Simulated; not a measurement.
# Where V_Al-V_O puts its levels in the gap of Al2O3 (R-3c), part 2 of 2

Aim: at which Fermi levels does V_Al-V_O in Al2O3 (R-3c) change its charge? The model is a cell of 80 host atoms with 1 Al and 1 O taken out.

Place-levels on PBEsol runs: charge-transition levels and formation energies with image-charge correction and potential alignment at the atomic sites; PAW set soft_1.

So far: The starting structure; The runs of each charge state.

## 3. Placing the levels, PBEsol

A charged cell interacts with its images and the background, and its potential has another zero than the host's. place-levels removes the first by a point-charge model, screened by the static dielectric constant since the ions have relaxed around the charge, and the second by comparing potentials at atoms far from the defect.

The host is a run of the defect-free crystal in the same cutoffs, grids and k-points, so that basis and sampling errors cancel in part in the differences. The host is run in a cell of 10 atoms on a matching mesh. Its band edges are searched through the zone by a band path, so the gap is smaller than, or equal to, that on the mesh. Chemical potentials are energies per atom of Al (fcc) and O (O2 molecule), run with the same functional and cutoff.

Contents of levels.point.yaml:

```yaml
host:
  run: host.point.run
states: [qm2_M1.point.run, qm1.point.run, qm1_M2.point.run, q0_M1.point.run, qp1.point.run, qp1_M2.point.run]
geometry_from:
  qm2_M1.point.run: qm2_M1.relax.run
  qm1.point.run: qm1.relax.run
  qm1_M2.point.run: qm1_M2.relax.run
  q0_M1.point.run: q0_M1.relax.run
  qp1.point.run: qp1.relax.run
  qp1_M2.point.run: qp1_M2.relax.run
  host.point.run: host.relax.run
chemical_potentials:
  Al:
    energy: -524.554572
    dataset: <sha256 of the dataset>
  O:
    energy: -558.291301
    dataset: <sha256 of the dataset>
epsilon: [3.29, 3.29, 3.26]
static_epsilon: [9.66, 9.66, 11.75]
vertical:
  - { from: qm2_M1.point.run, to: qm2_M1.point_neutral.run }
  - { from: qm1.point.run, to: qm1.point_neutral.run }
  - { from: qm1_M2.point.run, to: qm1_M2.point_neutral.run }
  - { from: qp1.point.run, to: qp1.point_neutral.run }
  - { from: qp1_M2.point.run, to: qp1_M2.point_neutral.run }
```

Command:

```console
> dft place-levels levels.point.yaml -- --threads 4 --pin off --max-ram 7536MiB
```

The log of the run:

```text
[... repeated set-up lines and file paths are left out, and long positions are rounded to six places ...]
(+1/0) 0.283 eV above the valence edge, 5.755 eV under the conduction edge
(0/-1) 0.923 eV above the valence edge, 5.116 eV under the conduction edge
(-1/-2) 4.268 eV above the valence edge, 1.770 eV under the conduction edge
formation energy of charge +1: +12.147 eV with the Fermi level at the valence edge
formation energy of charge 0: +12.430 eV with the Fermi level at the valence edge
formation energy of charge -1: +13.353 eV with the Fermi level at the valence edge
formation energy of charge -2: +17.621 eV with the Fermi level at the valence edge
vertical -2 to 0: no energy, since no alignment is typed
  the change from vertical[0].from (qm2_M1.point.run) to vertical[0].to (qm2_M1.point_neutral.run): by its potential at epsilon [3.29, 3.29, 3.26] it stands at 0.604 0.346 0.463, with an rms radius of about 2.9 Å (1.8 1.7 1.5 Å across the planes of the cell's [...]
vertical -1 to 0: no energy, since no alignment is typed
  the change from vertical[1].from (qm1.point.run) to vertical[1].to (qm1.point_neutral.run): by its potential at epsilon [3.29, 3.29, 3.26] it stands at 0.375 0.526 0.408, with an rms radius of about 3.0 Å (1.6 1.5 2.1 Å across the planes of the cell's [...]
vertical -1 to 0: no energy, since no alignment is typed
  the change from vertical[2].from (qm1_M2.point.run) to vertical[2].to (qm1_M2.point_neutral.run): by its potential at epsilon [3.29, 3.29, 3.26] it stands at 0.701 0.248 0.477, with an rms radius of about 1.6 Å (0.9 1.0 0.9 Å across the planes of the cell's [...]
vertical +1 to 0: no energy, since no alignment is typed
  the change from vertical[3].from (qp1.point.run) to vertical[3].to (qp1.point_neutral.run): by its potential at epsilon [3.29, 3.29, 3.26] it stands at 0.375 0.510 0.383, with an rms radius of about 3.5 Å (1.9 1.9 2.3 Å across the planes of the cell's [...]
vertical +1 to 0: no energy, since no alignment is typed
  the change from vertical[4].from (qp1_M2.point.run) to vertical[4].to (qp1_M2.point_neutral.run): by its potential at epsilon [3.29, 3.29, 3.26] it stands at 0.361 0.520 0.385, with an rms radius of about 3.0 Å (1.6 1.6 2.0 Å across the planes of the cell's [...]
  edges by pbesol, gap 6.038 eV; the host is sampled to repeats of 19.09 Å
  the defect's cells are sampled to repeats of 19.09 Å, like sampling
  charge +1: -42743.6757 eV with its correction of -0.262 eV, at epsilon [9.66, 9.66, 11.75], aligned at sites: -0.4912 eV, mean over 28 atomic sites at or beyond 4.77 Å from the defect at [0.5255, 0.3520, 0.4491], with +0.000000 for the charge's moments and [...]
  states[5] (qp1_M2.point.run): levels filled in part (TS 0.004 eV): its energy is of no whole electron's
  charge 0: +0.000 eV for its dipole among its images, +0.000 omitted
  states[3] (q0_M1.point.run): levels filled in part (TS 0.005 eV): its energy is of no whole electron's
  charge -1: -42727.4593 eV with its correction of +0.640 eV, at epsilon [9.66, 9.66, 11.75], aligned at sites: -0.4108 eV, mean over 28 atomic sites at or beyond 4.77 Å from the defect at [0.5255, 0.3520, 0.4491], with +0.000000 for the charge's moments and [...]
  charge -2: -42715.6860 eV with its correction of +1.688 eV, at epsilon [9.66, 9.66, 11.75], aligned at sites: -0.3863 eV, mean over 28 atomic sites at or beyond 4.77 Å from the defect at [0.5255, 0.3520, 0.4491], with +0.000000 for the charge's moments and [...]
  charge +1: states[4] (qp1.point.run) stands 0.184 eV higher, with a moment of 0.00 μB against 2.00
  states[4] (qp1.point.run): levels filled in part (TS 0.010 eV): its energy is of no whole electron's
  charge -1: states[2] (qm1_M2.point.run) stands 2.975 eV higher, with a moment of 2.00 μB against 0.00
  states[2] (qm1_M2.point.run): levels filled in part (TS 0.004 eV): its energy is of no whole electron's
  of states[5] (qp1_M2.point.run): it parts from the run at its places by a charge that spreads by about 2 Å along one vector (1.4 Å or more is wide), by its potential at epsilon [3.29, 3.29, 3.26], taken for that of held ions (one typed too small widens it), [...]
  of states[3] (q0_M1.point.run): its displacements don't fall off away from the defect: farther atoms stand 0.03 Å off the host's places. [...]
  of states[1] (qm1.point.run): it parts from the run at its places by a charge that spreads by about 2.1 Å along one vector (1.4 Å or more is wide), by its potential at epsilon [3.29, 3.29, 3.26], taken for that of held ions (one typed too small widens it), [...]
  of states[0] (qm2_M1.point.run): it parts from the run at its places by a charge that spreads by about 1.8 Å along one vector (1.4 Å or more is wide), by its potential at epsilon [3.29, 3.29, 3.26], taken for that of held ions (one typed too small widens [...]
  of states[4] (qp1.point.run): it parts from the run at its places by a charge that spreads by about 2.3 Å along one vector (1.4 Å or more is wide), by its potential at epsilon [3.29, 3.29, 3.26], taken for that of held ions (one typed too small widens it), [...]
  of states[2] (qm1_M2.point.run): its displacements don't fall off away from the defect: farther atoms stand 0.018 Å off the host's places. [...]
  of vertical[0].from (qm2_M1.point.run): its displacements don't fall off away from the defect: farther atoms stand 0.02 Å off the host's places. [...]
  vertical[0].to (qm2_M1.point_neutral.run): levels filled in part (TS 0.005 eV): its energy is of no whole electron's
  of vertical[0].to (qm2_M1.point_neutral.run): its displacements don't fall off away from the defect: farther atoms stand 0.02 Å off the host's places. [...]
  of vertical[1].from (qm1.point.run): its displacements don't fall off away from the defect: farther atoms stand 0.032 Å off the host's places. [...]
  vertical[1].to (qm1.point_neutral.run): levels filled in part (TS 0.005 eV): its energy is of no whole electron's
  of vertical[1].to (qm1.point_neutral.run): its displacements don't fall off away from the defect: farther atoms stand 0.032 Å off the host's places. [...]
  vertical[2].from (qm1_M2.point.run): levels filled in part (TS 0.004 eV): its energy is of no whole electron's
  of vertical[2].from (qm1_M2.point.run): its displacements don't fall off away from the defect: farther atoms stand 0.018 Å off the host's places. [...]
  vertical[2].to (qm1_M2.point_neutral.run): levels filled in part (TS 0.005 eV): its energy is of no whole electron's
  of vertical[2].to (qm1_M2.point_neutral.run): its displacements don't fall off away from the defect: farther atoms stand 0.018 Å off the host's places. [...]
  vertical[3].from (qp1.point.run): levels filled in part (TS 0.010 eV): its energy is of no whole electron's
  of vertical[3].from (qp1.point.run): its displacements don't fall off away from the defect: farther atoms stand 0.029 Å off the host's places. [...]
  vertical[3].to (qp1.point_neutral.run): levels filled in part (TS 0.006 eV): its energy is of no whole electron's
  of vertical[3].to (qp1.point_neutral.run): its displacements don't fall off away from the defect: farther atoms stand 0.029 Å off the host's places. [...]
  vertical[4].from (qp1_M2.point.run): levels filled in part (TS 0.004 eV): its energy is of no whole electron's
  of vertical[4].from (qp1_M2.point.run): its displacements don't fall off away from the defect: farther atoms stand 0.028 Å off the host's places. [...]
  vertical[4].to (qp1_M2.point_neutral.run): levels filled in part (TS 0.007 eV): its energy is of no whole electron's
  of vertical[4].to (qp1_M2.point_neutral.run): its displacements don't fall off away from the defect: farther atoms stand 0.028 Å off the host's places. [...]
```

Wall time 0.7 s (4 threads of Arm Neoverse V2, shared host).

Levels between the charges placed, in eV above the valence top:

|  | gap (eV) | (+1/0) | (0/−1) | (−1/−2) |
| --- | --- | --- | --- | --- |
| PBEsol | 6.04 | 0.28 | 0.92 | 4.27 |

Corrections by state:

| charge | moment (μB) | image terms and alignment (eV) | band filling (eV) | ε used | over the lowest of its charge, as the program ranks them, band filling apart (eV) |
| --- | --- | --- | --- | --- | --- |
| +1 | 2.0 | -0.262 | - | principal values (9.66, 9.66, 11.75) | 0.000 |
| 0 | 1.0 | 0.000 | - | - | 0.000 |
| −1 | 0.0 | 0.640 | - | principal values (9.66, 9.66, 11.75) | 0.000 |
| −2 | 1.0 | 1.688 | - | principal values (9.66, 9.66, 11.75) | 0.000 |
| +1 | 0.0 | -0.278 | - | principal values (9.66, 9.66, 11.75) | 0.184 |
| −1 | 2.0 | 0.650 | - | principal values (9.66, 9.66, 11.75) | 2.975 |

The charged structures listed were also run neutral, and place-levels reads from each pair, by the potential or the spins, how wide the charge is by which they differ; that can be the carrier of either run.

| charge | rms radius (Å) | spread where it is widest against the cell (Å) | wide from (Å) | reading |
| --- | --- | --- | --- | --- |
| +1 | 3.0 | 1.98 | 1.36 | wide |
| −1 | 3.0 | 2.13 | 1.36 | wide |
| −2 | 2.9 | 1.82 | 1.36 | wide |

The neutral runs of these pairs need not share the spin of the lowest neutral state, and very wide values only mean spread over the cell.

From the program's caveats on the states, each cut to its opening words:

- charge +1 (2 μB): it parts from the run at its places by a charge that spreads by about 2 Å along one vector (1.4 Å or more is wide), by its potential at epsilon [3.29, 3.29, [...]
- charge +1 (2 μB): its displacements don't fall off away from the defect: farther atoms stand 0.028 Å off the host's places
- charge 0 (1 μB): its displacements don't fall off away from the defect: farther atoms stand 0.03 Å off the host's places
- charge −1: it parts from the run at its places by a charge that spreads by about 2.1 Å along one vector (1.4 Å or more is wide), by its potential at epsilon [3.29, 3.29, [...]
- charge −1: its displacements don't fall off away from the defect: farther atoms stand 0.032 Å off the host's places
- charge −2 (1 μB): it parts from the run at its places by a charge that spreads by about 1.8 Å along one vector (1.4 Å or more is wide), by its potential at epsilon [3.29, 3.29, [...]
- charge −2 (1 μB): its displacements don't fall off away from the defect: farther atoms stand 0.02 Å off the host's places
- charge +1: it parts from the run at its places by a charge that spreads by about 2.3 Å along one vector (1.4 Å or more is wide), by its potential at epsilon [3.29, 3.29, [...]
- charge +1: its displacements don't fall off away from the defect: farther atoms stand 0.029 Å off the host's places
- charge −1 (2 μB): its displacements don't fall off away from the defect: farther atoms stand 0.018 Å off the host's places
- charge −1 (2 μB): its moments are held at its close (magnetization.spin_locking), by a field of 1.315 eV a Bohr magneton, and its energy and levels are of the state that this [...]

Chemical potentials of the elements' reference phases, run alike. Formation energies (elemental references), with the Fermi level at the valence top and at the conduction bottom (gap 6.04 eV):

| charge | at valence top (eV) | at conduction bottom (eV) | correction included (eV) |
| --- | --- | --- | --- |
| +1 | 12.15 | 18.19 | -0.26 |
| 0 | 12.43 | 12.43 | 0.00 |
| −1 | 13.35 | 7.31 | 0.64 |
| −2 | 17.62 | 5.54 | 1.69 |

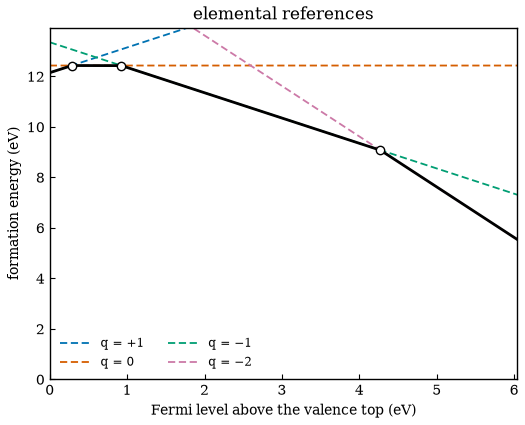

Formation energy against Fermi level; the thick line follows the lowest charge state and circles mark the transition levels.

Charge transition levels, in eV, zero at the valence-band top of the host:

|  | conduction bottom | valence top |
| --- | --- | --- |
| V_Al-V_O | 6.04 | 0.00 |

|  | level | energy (eV) |
| --- | --- | --- |
| V_Al-V_O | (+1/0) | 0.28 |
| V_Al-V_O | (0/−1) | 0.92 |
| V_Al-V_O | (−1/−2) | 4.27 |

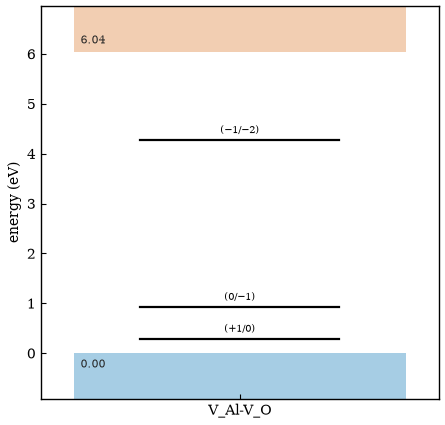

Charge transition levels. Shaded: valence and conduction bands.

## 4. Effect of the sampling

The relaxations' own energies give the levels at their sampling, for comparison.

Contents of levels.relax_mesh.yaml:

```yaml
host:
  run: host.relax.run
states: [qm2_M1.relax.run, qm1.relax.run, qm1_M2.relax.run, q0_M1.relax.run, qp1.relax.run, qp1_M2.relax.run]
chemical_potentials:
  Al:
    energy: -524.554572
    dataset: <sha256 of the dataset>
  O:
    energy: -558.291301
    dataset: <sha256 of the dataset>
```

Command:

```console
> dft place-levels levels.relax_mesh.yaml -- --threads 4 --pin off --max-ram 7536MiB
```

The log of the run:

```text
(+1/0) 0.263 eV above the valence edge, 5.774 eV under the conduction edge
(0/-1) 0.968 eV above the valence edge, 5.068 eV under the conduction edge
(-1/-2) 4.204 eV above the valence edge, 1.833 eV under the conduction edge
formation energy of charge +1: +12.113 eV with the Fermi level at the valence edge
formation energy of charge 0: +12.376 eV with the Fermi level at the valence edge
formation energy of charge -1: +13.344 eV with the Fermi level at the valence edge
formation energy of charge -2: +17.548 eV with the Fermi level at the valence edge
  edges by pbesol, gap 6.036 eV; the host is sampled to repeats of 9.55 Å
[... the lines on each state left out ...]
```

Run time: 0.19 s. Hardware: 4 threads.

Levels between neighbouring charges, in eV above the valence top:

|  | gap (eV) | (+1/0) | (0/−1) | (−1/−2) |
| --- | --- | --- | --- | --- |
| one point at (¼, ¼, ¼) | 6.04 | 0.26 | 0.97 | 4.20 |
| a 2×2×2 shifted mesh | 6.04 | 0.28 | 0.92 | 4.27 |

Going from one point at (¼, ¼, ¼) to a 2×2×2 shifted mesh moves the levels that carry no band-filling term by up to 0.06 eV and formation energies against the elements by up to 0.07 eV.

## 5. What came out

```json
{"gap of the host": "6.04 eV (PBEsol)", "level (plus 1/0)": "0.28 eV above the valence top", "level (0/minus 1)": "0.92 eV above the valence top", "level (minus 1/minus 2)": "4.27 eV above the valence top", "lowest of the charges placed, just above the valence top (0.02 eV)": "+1", "lowest of the charges placed, just below the conduction bottom (0.02 eV)": "−2", "lowest formation energy at mid-gap of the charges run, elemental references": "10.33 eV"}
```

**Reading.** Of the charges placed (−2, −1, 0 and +1), the lowest changes at 0.28 eV (+1/0), 0.92 eV (0/−1) and 4.27 eV (−1/−2) above the valence top, in a gap of 6.04 eV. Charges above +1 and below −2 were not placed, so these runs say nothing of levels that involve them. States placed: +1 at 2 μB and 0 μB; 0 at 1 μB; −1 at 0 μB and 2 μB; −2 at 1 μB. Other spin states or structures, where not listed, weren't placed. Corrections reach 1.7 eV, so the cell is small for these charges and their levels are rough. Going from one point at (¼, ¼, ¼) to a 2×2×2 shifted mesh moves the levels that carry no band-filling term by up to 0.06 eV and formation energies against the elements by up to 0.07 eV. Limits: PBEsol makes the gap too small and tends to spread out bound carriers; where a gas molecule sets a chemical potential or the host's formation energy, its binding is uncorrected.

Computed beside measured:

```
                                                                                                 quantity  measured           PBEsol
band gap (least gap of the host; the measured gap is an optical one, which needn't be the least gap) (eV)       8.7  6.04 (-2.66 eV)
```

Measured values from pmc:5906618 (2018).

**Verdict.** The band gap is off by -2.66 eV: a clear miss. Local and semilocal functionals usually give gaps below the measured ones. An optical gap can lie under the band gap by the exciton's binding. Zero-point and thermal motion shift the measured gap.

[Logs are printed without paths, hosts, clocks, repeated set-up lines and the standing remarks that a program may print on its own settings, such as how far it seeks lower states.]

[Hosts, paths, dates, database ids (printed as entryN), source tags and the programs' standing remarks are cut or masked in the printed files.]

[Where a table of states has a column of steps, it counts the stored structures, which are thinned; the runs took as many ionic steps or more.]

[A defect's name tells the site on which it was built; relaxed atoms can leave that site.]

[For some hosts the program warned that the k-mesh of the response run may be too coarse for force constants and the static dielectric constant; such warnings are not shown here.]
